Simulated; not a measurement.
**Single-point calculation, with input and output: SiCl4**

The run: single-point calculation of SiCl4. Method and program: RKS CAM-B3LYP-D4/def2-TZVPP.

The geometry comes from this level: PBE0-D4/def2-TZVP.

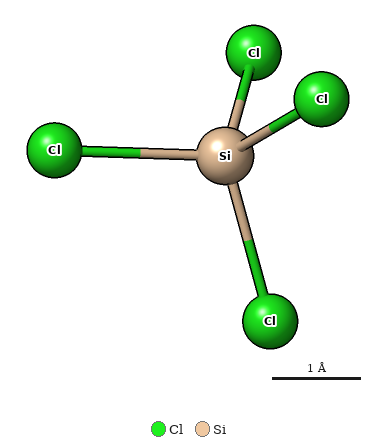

The input geometry (ball-and-stick view, seen at a tilt). Bond lengths as drawn: Cl–Si 2.02 Å.

Input
```yaml
crystal:
  periodic: [false, false, false]
  atoms:
    - {symbol: Cl, position_ang: [-0.456507, 0.106913, 0.991288]}
    - {symbol: Si, position_ang: [0.401214, -0.077030, -0.830140]}
    - {symbol: Cl, position_ang: [1.630683, -1.681520, -0.836984]}
    - {symbol: Cl, position_ang: [-1.036157, -0.323507, -2.229867]}
    - {symbol: Cl, position_ang: [1.466652, 1.590008, -1.244683]}
basis:
  gaussian: {orbitals: def2-TZVPP}
hamiltonian: {xc: {name: CAM-B3LYP}, dispersion: d4}
```

Hardware: 8 threads of Arm Neoverse V2, 23 GiB of memory available, shared host.

Launch command:
```bash
dft run in.yaml --threads 8 --pin off --events-out ev --progress --plain --max-ram 19148MiB
```

What the program printed
```
Functional definition: CAM-B3LYP
  name "CAM-B3LYP"
  cite "Yanai, Tew & Handy, Chem. Phys. Lett. 393, 51 (2004) doi:10.1016/j.cplett.2004.06.011"
  cite "Iikura, Tsuneda, Yanai & Hirao, J. Chem. Phys. 115, 3540 (2001) doi:10.1063/1.1383587"
  cite "Becke, Phys. Rev. A 38, 3098 (1988) doi:10.1103/PhysRevA.38.3098"
  cite "Lee, Yang & Parr, Phys. Rev. B 37, 785 (1988) doi:10.1103/PhysRevB.37.785"
  cite "Vosko, Wilk & Nusair, Can. J. Phys. 58, 1200 (1980) doi:10.1139/p80-159"
  parameter alpha = 0.19
  parameter beta = 0.46
  parameter omega = 0.33/bohr
  parameter ac = 0.81
  # Exact exchange under (alpha + beta erf(omega r))/r, Becke's under what is left of 1/r.
  exchange = (1 - alpha - beta)*b88_x + beta*b88_x_sr(omega) + alpha*exact_x + beta*exact_x_lr(omega)
  correlation = (1 - ac)*vwn5_c + ac*lyp_c
1543 factors; their error is unknown
242 factors; integrals over basis functions are off by at most 1.2e-5 eV
mean field evaluation 1: about -57976.3740 eV, gradient 2.1e1 eV
mean field evaluation 2: about -57976.4911 eV, gradient 2.2e1 eV
mean field evaluation 4: about -57977.3574 eV, gradient 7.1e-1 eV
mean field evaluation 8: about -57977.4523 eV, gradient 1.0e-1 eV
mean field -57977.45234763 eV, -2130.6320752466 hartree, gradient 5.9e-5 eV, S^2 0.000000; 0 other end points of the search recorded, 0 dependent functions left out
reference -57977.45248447 eV, -2130.6320802755 hartree; 41, 41 occupied and 169, 169 virtual orbitals, 1543 factors
Total energy: -57977.69482096 eV, -2130.6409859772 hartree
```

Key numbers

| quantity | value |
| --- | --- |
| outcome | converged |
| total energy | −57977.6948 eV |
| mean-field energy | −57977.4525 eV |
| dispersion energy | −0.2423 eV |
| SCF solution under orbital rotations | stable |
| wall time | 2.3 s (CPU time 10 s) |
| peak memory | 0.66 GiB |
